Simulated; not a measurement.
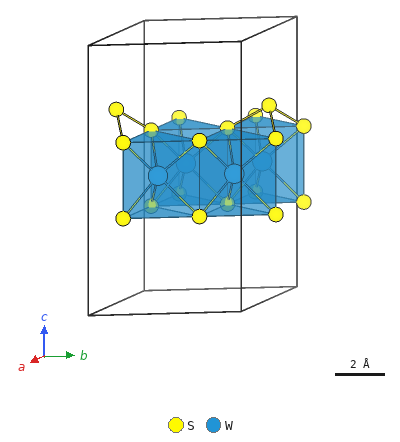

The structure as given in the input (polyhedral view of the cell of the calculation, with the vacuum cut short, seen slightly off an axis; polyhedra are completed across the faces of the cell).

Geometry relaxation of W4S9 (part 1 of 3)

The run: geometry relaxation of W4S9 (slab, 13 atoms in the cell). Method and program: DFT PBE+D3(BJ), scalar-relativistic, plane waves, PAW, spin-polarised.

The structure derives from a Materials Project entry. It belongs to a series of runs on one base structure; here: S at a hollow S-S-S site, atoms relaxed.

## Input file
```yaml
crystal:
  lattice:
    - [6.3187020704, -5.7e-09, 0.0]
    - [-3.1593510302, 5.4721565147, 0.0]
    - [0.0, 0.0, 24.212148807]
  atoms:
    - { symbol: S, position: [0.3333333333, 0.1666666667, 0.4130157996] }
    - { symbol: S, position: [0.3333333333, 0.6666666667, 0.4130157996] }
    - { symbol: S, position: [0.8333333333, 0.1666666667, 0.4130157996] }
    - { symbol: S, position: [0.8333333333, 0.6666666667, 0.4130157996] }
    - { symbol: W, position: [0.1666666667, 0.3333333333, 0.4781101439] }
    - { symbol: W, position: [0.1666666667, 0.8333333333, 0.4781101439] }
    - { symbol: W, position: [0.6666666667, 0.3333333333, 0.4781101439] }
    - { symbol: W, position: [0.6666666667, 0.8333333333, 0.4781101439] }
    - { symbol: S, position: [0.3333333333, 0.1666666667, 0.5432045256] }
    - { symbol: S, position: [0.3333333333, 0.6666666667, 0.5432045256] }
    - { symbol: S, position: [0.8333333333, 0.1666666667, 0.5432045256] }
    - { symbol: S, position: [0.8333333333, 0.6666666667, 0.5432045256] }
    - { symbol: S, position: [0.5, 0.0, 0.5869842004], spin: 2.0 }
basis:
  ecutwfc: 420.0
  fft_grid_basis: typed
kpoints:
  mp_grid: { grid: [6, 6, 1] }
hamiltonian:
  xc: pbe
  dispersion: d3bj
  pseudopotentials: { kind: paw }
scf:
  occupations: { method: gaussian, width: 0.05 }
output:
  forces: true
  eigenvalues: true
  populations: true
efield:
  axis: 3
  dipole_correction: true
  ramp_width: 0.04
magnetization:
  spin_polarized: true
relax:
  adjacent_minimum: "off"
  f_tol: 0.04
  max_steps: 40
```

Run on 4 threads of Arm Neoverse V1, 24 GiB of memory available, shared host.

Launched with:
```bash
dft run input.yaml --threads 4 --pin off --max-ram 8847MiB --backend cpu --events-out ev --progress --plain --runs-dir out
```

## Output
```
Engine: dft, aarch64-unknown-linux-gnu
Pseudopotentials: kind: paw
Pseudopotential: S, paw, valence charge 6, recommended cutoff 420 eV (normal), S.paw
Pseudopotential: W, paw, valence charge 14, recommended cutoff 420 eV (normal), W.paw
Functional definition: PBE
  parameter kappa = 0.804
  parameter beta = 0.06672455060314922
  exchange = pbe_x(kappa = kappa, mu = beta*pi^2/3)
  correlation = pbe_c(beta = beta)
Crystal: 13 atoms, lattice volume = 837.182 Å³
Basis set: ecut = 420 eV, 16449 PW (Γ), exchange–correlation on 90×90×324 points (8 copies of the dense FFT grid, shifted against one another)
Bands: 69, of which v1, the nominal top of the filled ones, is band 55 counted from 1 (54 counted from 0)
Symmetry: 6 space group operations
k-points: 7 of 36 (time reversal used)
Non-local potential: S, projectors of the file, l = 0: 2, l = 1: 2, l = 2: 2
Non-local potential: W, projectors of the file, l = 0: 3, l = 1: 2, l = 2: 2, l = 3: 1
PAW form: soft (Blöchl's): semilocal exchange-correlation on the pseudo side does not see the compensation charge
PAW one-centre angular grid: S, 110 points (default); XC on 64 Gauss nodes
PAW one-centre angular grid: W, 590 points (default); XC on 64 Gauss nodes
Initial density: superposition of atomic densities (neutral atoms: chi_scale 0, normalization atom)
Starting moments: Σ|m| = 2 μB on 1 of 13 sites
Initial wavefunctions: pseudopotential atomic-orbital guess
Functional: x = pbe(κ = 0.804, μ = 0.2195149727645171), c = pbe(β = 0.06672455060314922)
SCF iter   1: F=—  HF=-49666.730304 eV  |F-HF|=—  |Δ(HF+E_count)|=         —  Δρ=1.25e-2 (↑1.25e-2 ↓1.21e-2)  dr2=6.31e0  dr2_m=1.49e-1  M=1.956 μB ∫|m|=1.965 μB  β_m=1.00  ethr=3.10e-3  p=-0.000 e·Å  D=-7.99e-8 V/Å  ΔV_dip=0.00 eV  dr2_dipole=1.61e-1  V_vac-E_F(+/−)=5.45/5.45 eV  ⟨swp⟩=12.0  Hψ=5193  notcnv=0
Mixer restart at iter 1: flushing history
efield: sawtooth ramp at fractional position 0.9800 (placed from the atoms, in the widest stretch of the axis that holds none; the zero of the levels goes with the place), width 0.0400; the density the first Hamiltonian is built on has a dipole p = -0.000 e·Å; the dipole correction subtracts the counter field D = -7.99e-8 V/Å, which shifts the + side's vacuum level by +0.00 eV against the − side's; the planar-averaged density in the ramp window peaks in size at 4.0e-7 e/Å³
preconditioner: auto → LDOS  [metal: Δε(μ)=0.024 eV  Ē_g=8.831 eV  σ=0.050 eV  W_gap=0.26  n_scr=92 (ndim 8)  ℏωp=11.3 eV  f_vac=0.696  D(μ)=5.65/eV (n_scr^D=8)]
spin=Collinear: LDOS preconditioning applied to the charge; magnetization (m = ρ↑ − ρ↓) channel mixes plain (no charge-response kernel on spin).
SCF iter   2: F=—  HF=-49665.941274 eV  |F-HF|=—  |Δ(HF+E_count)|=   7.89e-1  Δρ=7.26e-3 (↑7.26e-3 ↓7.11e-3)  dr2=2.13e0  dr2_m=1.55e-2  M=1.851 μB ∫|m|=1.873 μB  β_m=1.00  ethr=3.10e-3  p=-0.060 e·Å  D=-1.30e-2 V/Å  ΔV_dip=0.31 eV  dr2_dipole=1.00e-1  V_vac-E_F(+/−)=5.29/4.98 eV  ⟨swp⟩=2.0  Hψ=1565  notcnv=0  defer=96  κ⁻¹=1.0e0(r=1)
preconditioner: auto → Resta (q_TF=auto, 1.945 Å⁻¹)  ε∞=2.7  [insulator: Δε(μ)=0.052 eV  Ē_g=8.683 eV  σ=0.050 eV  W_gap=0.53  n_scr=92 (ndim 8)  ℏωp=11.3 eV  f_vac=0.698  D(μ)=4.13/eV (n_scr^D=6)  ε∞_Penn≈2.7  vacuum switching on, ρ_ref=5.5e-3 e/Å³]
spin=Collinear: Resta preconditioning applied to the charge; magnetization (m = ρ↑ − ρ↓) channel mixes plain (no charge-response kernel on spin).
density mixer auto → broyden: gapped, with many states about μ (density of states about μ 0.60 of a free-electron gas's, 92 screened modes)
SCF iter   3: F=—  HF=-49665.792857 eV  |F-HF|=—  |Δ(HF+E_count)|=   1.48e-1  Δρ=3.36e-3 (↑3.16e-3 ↓3.36e-3)  dr2=2.50e-1  dr2_m=3.39e-3  M=1.841 μB ∫|m|=1.873 μB  β_m=1.00  ethr=1.94e-3  p=-0.032 e·Å  D=-6.88e-3 V/Å  ΔV_dip=0.17 eV  dr2_dipole=6.42e-4  V_vac-E_F(+/−)=4.84/4.67 eV  ⟨swp⟩=2.8  Hψ=1554  notcnv=0  defer=96  κ⁻¹=6.6e-2(r=2)
SCF iter   4: F=—  HF=-49665.917588 eV  |F-HF|=—  |Δ(HF+E_count)|=         —  Δρ=3.31e-3 (↑3.16e-3 ↓3.31e-3)  dr2=1.42e-1  dr2_m=3.74e-2  M=1.070 μB ∫|m|=1.140 μB  β_m=0.76  ethr=2.27e-4  p=-0.030 e·Å  D=-6.44e-3 V/Å  ΔV_dip=0.16 eV  dr2_dipole=9.34e-3  V_vac-E_F(+/−)=4.87/4.72 eV  ⟨swp⟩=2.6  Hψ=1625  notcnv=0  defer=93  κ⁻¹=6.6e-2(r=2)
SCF iter   5: F=—  HF=-49665.917819 eV  |F-HF|=—  |Δ(HF+E_count)|=   2.31e-4  Δρ=2.42e-3 (↑2.09e-3 ↓2.42e-3)  dr2=3.78e-2  dr2_m=2.46e-2  M=0.695 μB ∫|m|=0.776 μB  β_m=0.41  ethr=1.29e-4  p=-0.005 e·Å  D=-1.10e-3 V/Å  ΔV_dip=0.03 eV  dr2_dipole=5.35e-4  V_vac-E_F(+/−)=4.81/4.79 eV  ⟨swp⟩=2.5  Hψ=1450  notcnv=0  defer=93  κ⁻¹=2.9e-3(r=3)
SCF iter   6: F=—  HF=-49665.907873 eV  |F-HF|=—  |Δ(HF+E_count)|=   9.95e-3  Δρ=8.16e-4 (↑6.76e-4 ↓8.16e-4)  dr2=6.82e-3  dr2_m=2.81e-3  M=0.269 μB ∫|m|=0.319 μB  β_m=0.96  ethr=3.44e-5  p=0.006 e·Å  D=1.35e-3 V/Å  ΔV_dip=-0.03 eV  dr2_dipole=1.18e-4  V_vac-E_F(+/−)=4.86/4.89 eV  ⟨swp⟩=3.0  Hψ=1747  notcnv=0  defer=93  κ⁻¹=1.1e-3(r=4)
SCF iter   7: F=—  HF=-49665.899781 eV  |F-HF|=—  |Δ(HF+E_count)|=   8.09e-3  Δρ=9.86e-4 (↑8.40e-4 ↓9.86e-4)  dr2=1.73e-3  dr2_m=5.90e-3  M=-0.030 μB ∫|m|=0.073 μB  β_m=0.39  ethr=6.20e-6  p=0.005 e·Å  D=1.06e-3 V/Å  ΔV_dip=-0.03 eV  dr2_dipole=3.08e-5  V_vac-E_F(+/−)=4.89/4.91 eV  ⟨swp⟩=3.1  Hψ=2120  notcnv=0  defer=91  κ⁻¹=1.1e-3(r=5)
SCF iter   8: F=—  HF=-49665.893299 eV  |F-HF|=—  |Δ(HF+E_count)|=   6.48e-3  Δρ=1.15e-3 (↑1.10e-3 ↓1.15e-3)  dr2=4.87e-4  dr2_m=9.58e-3  M=-0.295 μB ∫|m|=0.295 μB  β_m=1.00  ethr=1.57e-6  p=0.006 e·Å  D=1.34e-3 V/Å  ΔV_dip=-0.03 eV  dr2_dipole=1.18e-5  V_vac-E_F(+/−)=4.88/4.91 eV  ⟨swp⟩=2.7  Hψ=1625  notcnv=0  defer=91  κ⁻¹=2.7e-4(r=6)
SCF iter   9: F=—  HF=-49665.902497 eV  |F-HF|=—  |Δ(HF+E_count)|=   9.20e-3  Δρ=1.29e-3 (↑1.24e-3 ↓1.29e-3)  dr2=5.76e-4  dr2_m=1.20e-2  M=-0.245 μB ∫|m|=0.246 μB  β_m=1.00  ethr=4.42e-7  p=0.006 e·Å  D=1.26e-3 V/Å  ΔV_dip=-0.03 eV  dr2_dipole=1.38e-5  V_vac-E_F(+/−)=4.88/4.91 eV  ⟨swp⟩=2.4  Hψ=1587  notcnv=0  defer=88  κ⁻¹=6.8e-5(r=7)
SCF iter  10: F=—  HF=-49665.901976 eV  |F-HF|=—  |Δ(HF+E_count)|=   5.21e-4  Δρ=1.28e-3 (↑1.23e-3 ↓1.28e-3)  dr2=5.67e-4  dr2_m=1.19e-2  M=-0.247 μB ∫|m|=0.249 μB  β_m=1.00  ethr=4.42e-7  p=0.006 e·Å  D=1.26e-3 V/Å  ΔV_dip=-0.03 eV  dr2_dipole=1.45e-5  V_vac-E_F(+/−)=4.88/4.91 eV  ⟨swp⟩=1.0  Hψ=966  notcnv=0  defer=88  κ⁻¹=3.4e-8(r=8)
SCF iter  11: F=—  HF=-49665.876798 eV  |F-HF|=—  |Δ(HF+E_count)|=   2.52e-2  Δρ=5.51e-4 (↑5.18e-4 ↓5.51e-4)  dr2=4.46e-4  dr2_m=2.15e-3  M=-0.375 μB ∫|m|=0.380 μB  β_m=1.00  ethr=4.42e-7  p=0.011 e·Å  D=2.31e-3 V/Å  ΔV_dip=-0.06 eV  dr2_dipole=3.03e-5  V_vac-E_F(+/−)=4.85/4.90 eV  ⟨swp⟩=4.0  Hψ=2369  notcnv=0  defer=88  κ⁻¹=3.8e-8(r=8)
SCF iter  12: F=—  HF=-49665.876035 eV  |F-HF|=—  |Δ(HF+E_count)|=   7.62e-4  Δρ=1.38e-4 (↑1.22e-4 ↓1.38e-4)  dr2=3.74e-5  dr2_m=1.26e-4  M=-0.386 μB ∫|m|=0.398 μB  β_m=1.00  ethr=4.05e-7  p=0.010 e·Å  D=2.16e-3 V/Å  ΔV_dip=-0.05 eV  dr2_dipole=2.30e-6  V_vac-E_F(+/−)=4.84/4.89 eV  ⟨swp⟩=3.0  Hψ=2249  notcnv=0  defer=88  κ⁻¹=6.4e-7(r=8)
SCF iter  13: F=—  HF=-49665.876348 eV  |F-HF|=—  |Δ(HF+E_count)|=   3.13e-4  Δρ=2.17e-5 (↑1.89e-5 ↓2.17e-5)  dr2=5.38e-6  dr2_m=1.70e-6  M=-0.388 μB ∫|m|=0.405 μB  β_m=1.00  ethr=3.40e-8  p=0.010 e·Å  D=2.12e-3 V/Å  ΔV_dip=-0.05 eV  dr2_dipole=1.67e-7  V_vac-E_F(+/−)=4.84/4.89 eV  ⟨swp⟩=3.0  Hψ=2250  notcnv=0  defer=88  κ⁻¹=1.2e-6(r=8)
SCF iter  14: F=—  HF=-49665.876130 eV  |F-HF|=—  |Δ(HF+E_count)|=   2.18e-4  Δρ=3.87e-5 (↑3.87e-5 ↓3.74e-5)  dr2=8.46e-7  dr2_m=1.09e-5  M=-0.388 μB ∫|m|=0.404 μB  β_m=1.00  ethr=4.89e-9  p=0.010 e·Å  D=2.08e-3 V/Å  ΔV_dip=-0.05 eV  dr2_dipole=1.01e-8  V_vac-E_F(+/−)=4.84/4.89 eV  ⟨swp⟩=3.0  Hψ=2015  notcnv=0  defer=88  κ⁻¹=6.7e-6(r=8)
SCF iter  15: F=—  HF=-49665.876143 eV  |F-HF|=—  |Δ(HF+E_count)|=   1.28e-5  Δρ=7.24e-6 (↑7.24e-6 ↓5.10e-6)  dr2=4.11e-7  dr2_m=1.65e-7  M=-0.388 μB ∫|m|=0.406 μB  β_m=1.00  ethr=7.69e-10  p=0.010 e·Å  D=2.09e-3 V/Å  ΔV_dip=-0.05 eV  dr2_dipole=7.60e-9  V_vac-E_F(+/−)=4.83/4.88 eV  ⟨swp⟩=3.9  Hψ=2396  notcnv=0  defer=88  κ⁻¹=1.4e-5(r=8)
SCF iter  16: F=—  HF=-49665.876124 eV  |F-HF|=—  |Δ(HF+E_count)|=   1.92e-5  Δρ=7.05e-6 (↑7.05e-6 ↓6.36e-6)  dr2=8.32e-8  dr2_m=3.27e-7  M=-0.389 μB ∫|m|=0.406 μB  β_m=1.00  ethr=3.73e-10  p=0.010 e·Å  D=2.08e-3 V/Å  ΔV_dip=-0.05 eV  dr2_dipole=1.35e-9  V_vac-E_F(+/−)=4.83/4.88 eV  ⟨swp⟩=13.1  Hψ=4283  notcnv=0  κ⁻¹=6.6e-6(r=8)
SCF iter  17: F=-49665.876124 eV  HF=-49665.876124 eV  |F-HF|=6.40e-8  |Δ(HF+E_count)|=   5.08e-7  Δρ=2.12e-6 (↑2.05e-6 ↓2.12e-6)  dr2=1.75e-8  dr2_m=2.86e-8  M=-0.389 μB ∫|m|=0.407 μB  ethr=7.56e-11  p=0.010 e·Å  D=2.08e-3 V/Å  ΔV_dip=-0.05 eV  dr2_dipole=2.81e-10  V_vac-E_F(+/−)=4.83/4.88 eV  ⟨swp⟩=3.7  Hψ=2680  notcnv=0
SCF 1 converged in 17 iterations: F = -49665.876124 eV  dr2 = 1.75e-8
  greatest PAW one-centre occupation: 1.000 electrons in one spin orbital (limit 2), on the W atom at site 7 (counted from 0), in its partial waves of l = 0
relax step   1: F+E_penalty+E_count = -49665.87612409 eV  Δ(F+E_penalty+E_count) = +0.000e0 eV  max|allowed force component| = 7.028e0 eV/Å  Δτ_max = 0.0000 Å  (17 SCF iters, dr2 threshold 4.00e-5 eV, accepted)
Initial density: handed on by an earlier stage of this run
Starting moments: Σ|m| = 2 μB on 1 of 13 sites; this step starts from the density that it was given
Initial wavefunctions: those handed on with the density
iter 1 solved again at ethr=1.13e-4 eV; its pass at ethr=3.10e-3 eV (dr2=1.24e-1 eV) is discarded
```

Time and hardware: the PBE+D3(BJ) relaxation behind this (13 atoms in its input) took 5.3 min of wall time on 4 threads of Arm Neoverse V1. The machine was shared, so the time is rough. The program was a development build.
